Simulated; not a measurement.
# RbScS₂: from ε₂ to the dielectric constant ε∞

RbScS₂ in the trigonal space group R3̄m, a = 3.830 Å and c = 22.656 Å. The program computed the response with LDA, from independent transitions between the bands, on a mesh of 8 × 8 × 8 k-points, with Gaussian lines of 0.25 eV full width. The field points across the optic axis.

All transitions between bands add to the electrons' share of the dielectric constant, ε∞, each weighted by the inverse of its energy.

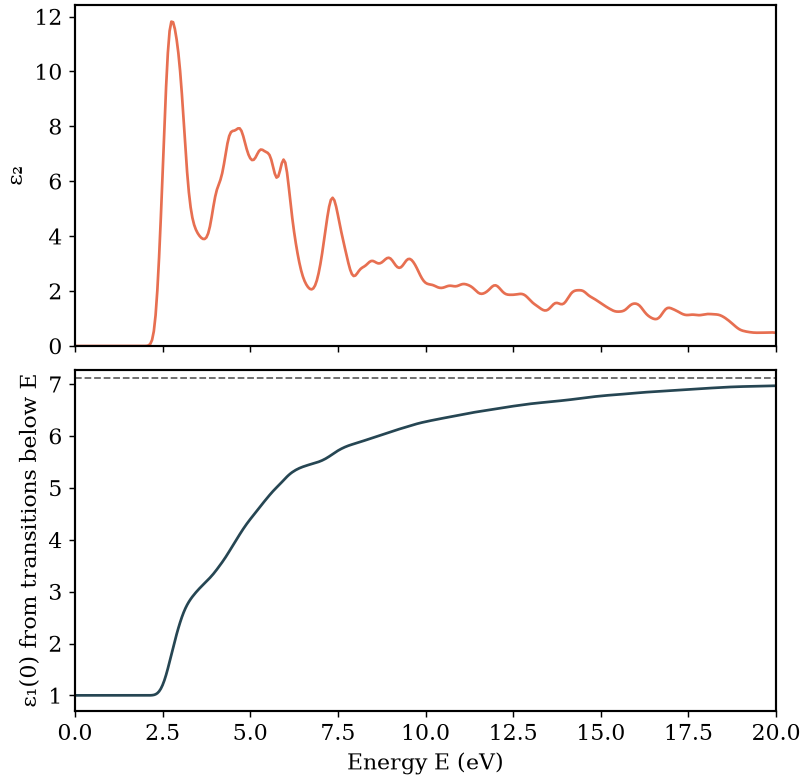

The lower curve adds up the transitions by ε₁(0) = 1 + (2/π) ∫ ε₂(E)/E dE, from zero to the energy on the axis. The dashed line marks where the run's own curve of ε₁ starts, 7.12. Half of what exceeds 1 is reached at 4.7 eV; transitions above 8 eV add 1.26. The integral ends at 6.97, so a small part comes from transitions beyond the plot. Weighted with E instead of 1/E, the same integral counts electrons: up to 20 eV it comes to 18.4 electrons for each RbScS₂.

Local fields, left out here, as a rule lower ε∞. Excitons are missing, so measured absorption is stronger near its onset. Since LDA tends to underestimate gaps, a measured ε∞ is probably lower.

Measured cost: 70 s on 4 threads of Arm Neoverse V1, shared host (SCF and optical response, LDA, RbScS2, 4 atoms, k-mesh 7×7×7, cutoff 420 eV, dense mesh 8×8×8).
